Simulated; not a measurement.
# Se_S (+1) in a 54-atom cell of ZnS (F-43m), part 2 of 2

Aim: the structure, spin and electronic states of Se_S in ZnS (F-43m) with charge +1. The model is a cell of 54 host atoms with 1 S taken out and 1 Se put in.

Plane-wave PAW DFT, r2SCAN; relaxation and single points of a defect supercell at fixed charge in a uniform background.

So far: The starting structure; Geometry, r2SCAN.

## (2) Geometry, r2SCAN (continued)

Level of this step: plane-wave PAW DFT, r2SCAN; relaxation of all atoms of a defect supercell at fixed charge in a uniform background; PAW set soft_1.

Relaxation path:

```
step  energy less that of the first step (eV)  largest force component (eV/Å)
   1                                   0.0000                          0.6820
   2                                  -0.4777                          0.3323
   3                                  -0.6176                          0.0578
   4                                  -0.6184                          0.0774
   5                                  -0.6210                          0.0070
```

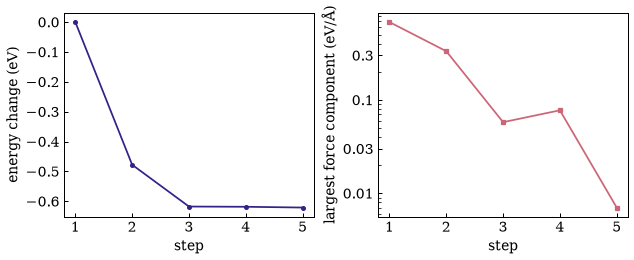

Energy and largest force along the relaxation.

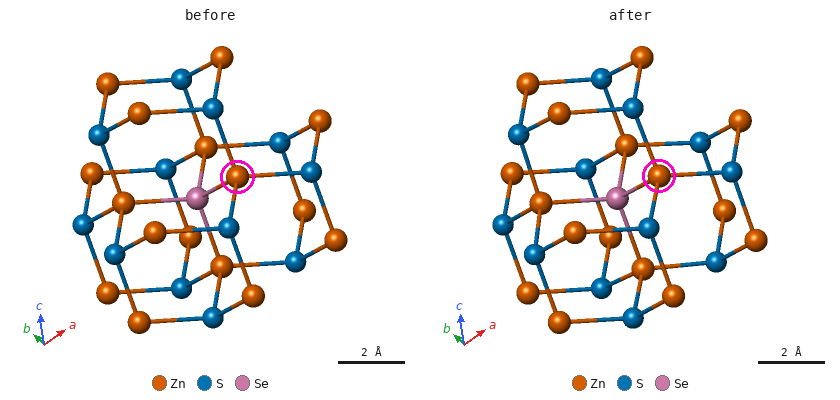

Before and after: the atoms that start within 5 Å of the centre. Zn29, which moves most, is ringed if it is among them.

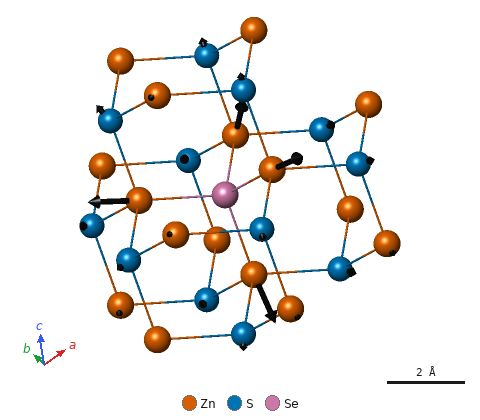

Displacements in the relaxation from the typed sites near the centre, exaggerated, the mean shift taken out; the longest in the cell stands for 0.10 Å.

The atoms that moved most (Å, from the sites as typed, ahead of the random displacement, the mean shift of all atoms taken out):

```
atom      dx      dy      dz  length
Zn29  -0.060   0.051  -0.060   0.099
Zn17   0.045  -0.047  -0.060   0.088
Zn33  -0.060  -0.046   0.042   0.087
Zn35   0.043   0.050   0.044   0.080
 S48   0.019   0.005  -0.008   0.022
 S26  -0.010   0.005   0.018   0.021
 S28  -0.001   0.012   0.017   0.021
 S16   0.013  -0.003   0.014   0.019
```

The largest force component ends at 0.0070 eV/Å, within the tolerance of 0.02 eV/Å. The energy fell by 0.62 eV, counted from the randomly displaced start.

Neighbours of Se10 at the end:

```
atom  distance (Å)
Zn35         2.410
Zn33         2.420
Zn17         2.422
Zn29         2.436
 S14         3.825
 S52         3.825
 S22         3.826
  S6         3.826
 S16         3.826
  S4         3.827
 S46         3.827
 S12         3.828
  S8         3.829
 S28         3.830
 S48         3.831
 S26         3.832
```

## (3) Levels and charges at this geometry

The relaxed structure is kept and the sampling changed to a 2×2×2 shifted mesh. This run also reports how far each state near the gap is spread, and the spin density at the nuclei.

The sampling is now a 2×2×2 shifted mesh.

The input, qp1_M1.point/input.yaml:

```yaml
crystal:
  checkpoint: "../qp1_M1.relax.run"
  host: checkpoint
total_charge: 1
basis:
  ecutwfc: 500
  xc_grid: 2
hamiltonian:
  xc: r2scan
  pseudopotentials: { kind: paw, paw: { folder: soft_1 } }
kpoints:
  mp_grid: { grid: [2, 2, 2], shift: [0.5, 0.5, 0.5] }
magnetization:
  spin_polarized: true
  initial_magnetization: 1
  spin_locking: { lock_magnetization: hard }
scf:
  occupations: { method: fermi_dirac, width: 0.01 }
  max_iter: 100
output:
  forces: true
  eigenvalues: true
  charged_corrections:
    epsilon: 6.09
    static_epsilon: 9.21
    defect_position: [0.25, 0.583333, 0.583333]
  eigenstates: { localisation: true }
  populations: true
  efg: {}
checkpoint:
  read: "../qp1_M1.relax.run"
  write: "../qp1_M1.point.run"
  compress: false
  write_wavefunctions: false
  write_every: 100000
```

On the command line:

```bash
dft run input.yaml --threads 4 --pin off --max-ram 15073MiB --backend cpu --events-out ev --progress --plain --runs-dir out
```

Numbers of over 12 decimals in the logs are rounded to 6 here.

Output:

```text
[...]
crystal.checkpoint: the structure is that of <dir>, a `relax` run, at its step 5: its result, under r2scan at a charge of 1 e; 54 atoms read, 0 with a starting moment; crystal.structure_sha256 for this input is
[...]
Crystal: 54 atoms, lattice volume = 1057.178 Å³
Basis set: ecut = 500 eV, 26813 PW (Γ), exchange–correlation on 180×180×180 points (8 copies of the dense FFT grid, shifted against one another)
Bands: 302, of which v1, the nominal top of the filled ones, is band 248 counted from 1 (247 counted from 0)
Symmetry: 1 space group operations
[...]
k-points: 4 of 8 (time reversal used)
[...]
Stability of the state it starts from, as read at its close in the collinear treatment: not read, because the mixer in use, unlike msr1, does not test its closes by its own steps (another_mixer); its run was given moments
Starting moments: Σ|m| = 1 μB on 54 of 54 sites; this step starts from the density that it was given
[...]
SCF iter   1: F=—  HF=-118880.750618 eV  |F-HF|=—  |Δ(HF+E_count)|=         —  Δρ=1.55e-3 (↑1.05e-3 ↓1.55e-3)  dr2=7.03e-2  dr2_τ=7.12e-4  dr2_m=3.10e-3  M=1.000 μB ∫|m|=1.145 μB  β_m=1.20  ethr=1.38e-5  ⟨swp⟩=14.9  Hψ=23232  notcnv=0  defer=25
[...]
spin=Collinear: Kerker preconditioning applied to the charge; magnetization (m = ρ↑ − ρ↓) channel mixes plain (no charge-response kernel on spin).
SCF iter   2: F=—  HF=-118880.751040 eV  |F-HF|=—  |Δ(HF+E_count)|=   4.22e-4  Δρ=1.02e-3 (↑8.74e-4 ↓1.02e-3)  dr2=4.34e-2  dr2_τ=5.53e-5  dr2_m=2.00e-4  M=1.000 μB ∫|m|=1.140 μB  β_m=1.20  ethr=1.38e-5  ⟨swp⟩=2.8  Hψ=4670  notcnv=0  defer=246  κ⁻¹=1.0e0(r=1)
[...]
SCF iter  12: F=-118880.743698 eV  HF=-118880.743698 eV  |F-HF|=2.91e-9  |Δ(HF+E_count)|=   1.75e-9  Δρ=7.18e-7 (↑6.72e-7 ↓7.18e-7)  dr2=1.38e-8  dr2_τ=3.43e-10  dr2_m=2.34e-10  M=1.000 μB ∫|m|=1.139 μB  ethr=6.47e-12  ⟨swp⟩=3.0  Hψ=6406  notcnv=0
SCF 1 converged in 12 iterations: F = -118880.743698 eV  dr2 = 1.38e-8
[...]
this state was not tested for a lower state beside it, because the mixer in use, unlike msr1, does not test its closes by its own steps (another_mixer; see scf.mixing.algorithm and scf.lower_state_search)
SCF converged after 12 iterations
Magnetization: 1.0000 μB (248.0000 up, 247.0000 down)
Absolute magnetization: 1.1436 μB (∫|ρ↑−ρ↓|, with the PAW one-centre terms)
[...]
Per-site moments (μB) at R_I (Å): [(0.00352264, 0.958518), (0.021705, 0.958296), (0.00385867, 0.957062), [... 51 left out ...]
Free energy (F): -118880.743698 eV
[...]
Internal energy: -118880.739064 eV  (E = F + TS)
E sigma→0 (E₀):  -118880.741381 eV
Entropy (-TS):   -0.004634 eV (-0.086 meV/atom)
Fermi energy:    5.530660 (↑ 7.207533, ↓ 5.470618) eV
[...]
--- Forces (eV/Å), atoms counted from 1 ---
  atom   1  Zn     0.03105359     0.00312449     0.03169238
  atom   2  S     -0.02144605    -0.00936624    -0.03172470
  [... 1 atom left out ...]
  atom   4  S     -0.03672852    -0.00325845    -0.04280050
  [... 1 atom left out ...]
  atom   6  S     -0.02873310    -0.00043816    -0.04607152
  [... 3 atoms left out ...]
  atom  10  Se    -0.03132422     0.03720939    -0.03905277
  [... 6 atoms left out ...]
  atom  17  Zn     0.05300218    -0.04181268     0.03566732
  [... 4 atoms left out ...]
  atom  22  S     -0.04237106     0.00084774    -0.03285536
  [... 6 atoms left out ...]
  atom  29  Zn     0.03239123     0.00626341     0.03913106
  [... 3 atoms left out ...]
  atom  33  Zn     0.02991786    -0.04410614     0.06601617
  [... 1 atom left out ...]
  atom  35  Zn     0.03742115    -0.00370612     0.04188921
  [... 10 atoms left out ...]
  atom  46  S     -0.02212660     0.00823314    -0.02741518
  [... 1 atom left out ...]
  atom  48  S     -0.04897192     0.00988417    -0.02119564
  [... 6 atoms left out ...]
  max |Σ_I F_I| component: 6.33e-4 eV/Å
--- PAW observables at the nuclei: V_zz in 10²¹ V/m², potentials from the cell's mean, atoms counted from 1 ---
  [... 6 lines on atoms farther from the defect left out ...]
  atom   4  S  V_zz =    -0.785940   η = 0.5953   by run symmetry: allowed
            electrostatic potential = -1632.693839 V   contact ρ = 19865.888654 e/Å³   contact ρ_s (e/Å³): all electrons +0.061995, valence +0.053991
  [... 2 lines on atoms farther from the defect left out ...]
  atom   6  S  V_zz =    -0.578610   η = 0.2860   by run symmetry: allowed
[...]
atom  10  Se V_zz =    -3.331526   η = 0.1399   by run symmetry: allowed
[...]
atom  17  Zn V_zz =    +1.229356   η = 0.8076   by run symmetry: allowed
[...]
atom  22  S  V_zz =    -0.578837   η = 0.2694   by run symmetry: allowed
[...]
atom  29  Zn V_zz =    +1.650196   η = 0.5292   by run symmetry: allowed
[...]
atom  33  Zn V_zz =    +1.164171   η = 0.8927   by run symmetry: allowed
[...]
atom  35  Zn V_zz =    +0.356784   η = 0.7559   by run symmetry: allowed
[...]
atom  46  S  V_zz =    -0.780407   η = 0.5047   by run symmetry: allowed
[...]
atom  48  S  V_zz =    -0.521319   η = 0.5755   by run symmetry: allowed
[...]
--- Charged-cell corrections in eV (Makov–Payne, q = +1.000 e, ε = 6.090 of the electrons, 9.210 with the ions) ---
[...]
E_corr1          = +0.335193  (monopole, q²α_M/2εL)
  F Makov-Payne    = n/a  (the rows are of the electrons' constant alone; dft place-levels tells what screens the charge)
[...]
--- Band table (eV; the first three rows and the last of 8) ---
[...]
[... further k-points left out ...]
--- Löwdin populations: 54 sites ---
  site symbol       q [e]    m [muB]
     0     Zn     10.6703     0.0006
     1      S      7.1088     0.0334
  [... 1 atom left out ...]
     3      S      7.1054     0.0375
  [... 1 atom left out ...]
     5      S      7.1020     0.0448
  [... 3 atoms left out ...]
     9     Se     17.0726     0.0892
  [... 6 atoms left out ...]
    16     Zn     10.6726     0.0013
  [... 4 atoms left out ...]
    21      S      7.1019     0.0452
  [... 6 atoms left out ...]
    28     Zn     10.6726     0.0014
  [... 3 atoms left out ...]
    32     Zn     10.6726     0.0013
  [... 1 atom left out ...]
    34     Zn     10.6725     0.0011
  [... 10 atoms left out ...]
    45      S      7.1061     0.0357
  [... 1 atom left out ...]
    47      S      7.1032     0.0413
  [... 6 atoms left out ...]
  spilling = 0.010207 (of n_electrons = 495.000000)
```

Run time: 8.2 min. Hardware: 4 threads of Arm Neoverse V1, shared host; peak memory 8.3 GiB; 30 min of CPU time.

Reading the cycles: dr2 is the Hartree energy of the density residual (eV), the measure of convergence; HF is the Harris–Foulkes estimate of the energy, which meets the free energy F at convergence.

Under r2SCAN at a 2×2×2 shifted mesh the largest force component on this structure is 0.07 eV/Å.

From eigenstates.tsv, first k-point; energies on the run's zero. The participation number counts the atoms that a state is spread over, of 54; bands count from 0.

```
spin  band  energy (eV)  occupation  participation  largest share on  share
down   240        4.966        1.00           37.5               S22   0.04
down   241        5.017        1.00           34.0              Se10   0.07
down   242        5.022        1.00           33.4              Se10   0.07
down   243        5.128        1.00           37.4              Se10   0.08
down   244        5.217        1.00           37.6              Se10   0.07
down   245        5.233        1.00           37.0              Se10   0.07
down   246        5.636        0.00           39.5              Se10   0.06
down   247        5.647        0.00           38.6              Se10   0.06
down   248        8.831        0.00           53.1               Zn1   0.02
down   249        9.552        0.00           52.7              Zn35   0.02
down   250        9.710        0.00           51.7               Zn7   0.03
  up   242        4.971        1.00           33.4              Se10   0.08
  up   243        5.111        1.00           38.3              Se10   0.08
  up   244        5.167        1.00           38.6              Se10   0.07
  up   245        5.178        1.00           38.3              Se10   0.07
  up   246        5.583        1.00           40.5              Se10   0.05
  up   247        5.589        1.00           39.9              Se10   0.05
  up   248        8.822        0.00           53.1               Zn1   0.02
  up   249        9.553        0.00           52.7              Zn35   0.02
  up   250        9.709        0.00           51.7               Zn7   0.03
  up   251        9.880        0.00           50.9              Zn35   0.04
  up   252        9.899        0.00           49.7              Zn43   0.03
```

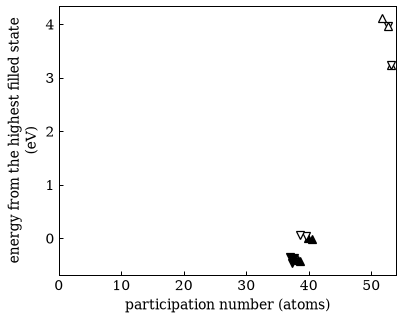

States next to the filling edge at the first k-point: energy against spread. Filled marks are occupied, open marks empty; triangles up and down are the spins.

Valence electrons by atom (Löwdin), nearest atoms first, with the excess over far atoms of the same element, which can also hold differences between inequivalent host sites (the log counts sites from 0):

```
atom  distance from the centre (Å)  electrons  excess
Se10                          0.01     17.073       -
Zn35                          2.41     10.672   0.003
Zn17                          2.42     10.673   0.003
Zn33                          2.42     10.673   0.003
Zn29                          2.43     10.673   0.003
  S6                          3.82      7.102  -0.008
  S4                          3.82      7.105  -0.004
 S46                          3.82      7.106  -0.004
```

The largest moments in the atoms' spheres: Se10 0.05, S52 0.03, S22 0.03, S14 0.03, S6 0.03, S26 0.03 μB.

Isotropic hyperfine couplings from the contact spin densities (Fermi contact term with core polarisation, no dipolar part), the largest:

```
atom  isotope  distance from the centre (Å)  contact spin density (e/Å³)  A (MHz)
Se10     77Se                          0.01                        0.185     23.4
Zn29     67Zn                          2.43                       -0.209     -8.7
Zn17     67Zn                          2.42                       -0.201     -8.4
Zn33     67Zn                          2.42                       -0.201     -8.3
Zn35     67Zn                          2.41                       -0.184     -7.6
Zn41     67Zn                          5.87                       -0.164     -6.8
Zn19     67Zn                          5.88                       -0.163     -6.8
Zn49     67Zn                          5.87                       -0.153     -6.4
Zn23     67Zn                          5.87                       -0.147     -6.1
Zn53     67Zn                          5.87                       -0.142     -5.9
```

From the caveats of place-levels on the r2SCAN run of this state at a 2×2×2 shifted mesh, each cut to its opening words:

- charge +1 (1 μB): it parts from the run at its places by a charge that spreads by about 3.3 Å along one vector (1.6 Å or more is wide), by its potential at epsilon 6.09, taken [...]
- charge +1 (1 μB): a band-filling correction moves a carrier to the host's band edge, which changes its energy by -0.218 eV
- charge +1 (1 μB): its moments are held at its close (magnetization.spin_locking), by a field of 0.059 eV a Bohr magneton, and its energy and levels are of the state that this [...]
- charge +1 (1 μB): flagged: stability check not made

## (4) Summary of results

| Item | Value |
| --- | --- |
| charge | +1 |
| total moment | 1.00 μB, locked in the input |
| energy gained in the first finished relaxation of this state as set up | 0.62 eV, from the randomly displaced start |
| largest displacement from the ideal sites | 0.10 Å |
| neighbours of Se10 | Zn 2.41, Zn 2.42, Zn 2.42, Zn 2.44, S 3.82, S 3.82, S 3.83, S 3.83, S 3.83, S 3.83, S 3.83, S 3.83, S 3.83, S 3.83 Å |
| move of Se10 off its site | 0.00 Å |
| states at the filling edge | filled in part |
| largest moment in an atom's sphere | 0.05 μB on Se10 |

What this shows: At charge +1 the cell relaxes by 0.62 eV from its start (a figure that depends in part on that start) in its first finished relaxation; after the last one (r2SCAN) atoms stand up to 0.10 Å from the ideal sites. place-levels (r2SCAN) holds charge +1 at 1 μB, and puts (+1/0) at 0.00 eV (with band filling) above the valence top, with a gap of 2.70 eV. The energy fell by 0.621 eV from the randomly displaced start; against the sites as typed, Zn29 ends farthest off, by 0.10 Å, once the mean shift is taken out. Against a neutral run at the same places, place-levels reads the difference in charge as wide (3.27 Å where it is widest against the cell, wide from 1.62 Å); the carrier so read can be that of either run. Under r2SCAN at a 2×2×2 shifted mesh, some levels at the filling edge are filled in part, under a smearing of 0.01 eV. Under r2SCAN at a 2×2×2 shifted mesh, the place-levels run that reads this state adds a band-filling term of -0.22 eV, which it does where it finds carriers beyond a band edge of the host. Under r2SCAN the spin or a carrier reads as spread out; as far as it is, those hyperfine couplings shrink as the cell grows and aren't those of a centre alone. Limits: r2SCAN makes the gap too small and tends to spread out bound carriers.

[Logs are printed without paths, hosts, clocks, repeated set-up lines and the standing remarks that a program may print on its own settings, such as how far it seeks lower states.]

[Hosts, paths, dates, database ids (printed as entryN), source tags and the programs' standing remarks are cut or masked in the printed files.]

[A defect's name tells the site on which it was built; relaxed atoms can leave that site.]

[For some hosts the program warned that the k-mesh of the response run may be too coarse for force constants and the static dielectric constant; such warnings are not shown here.]
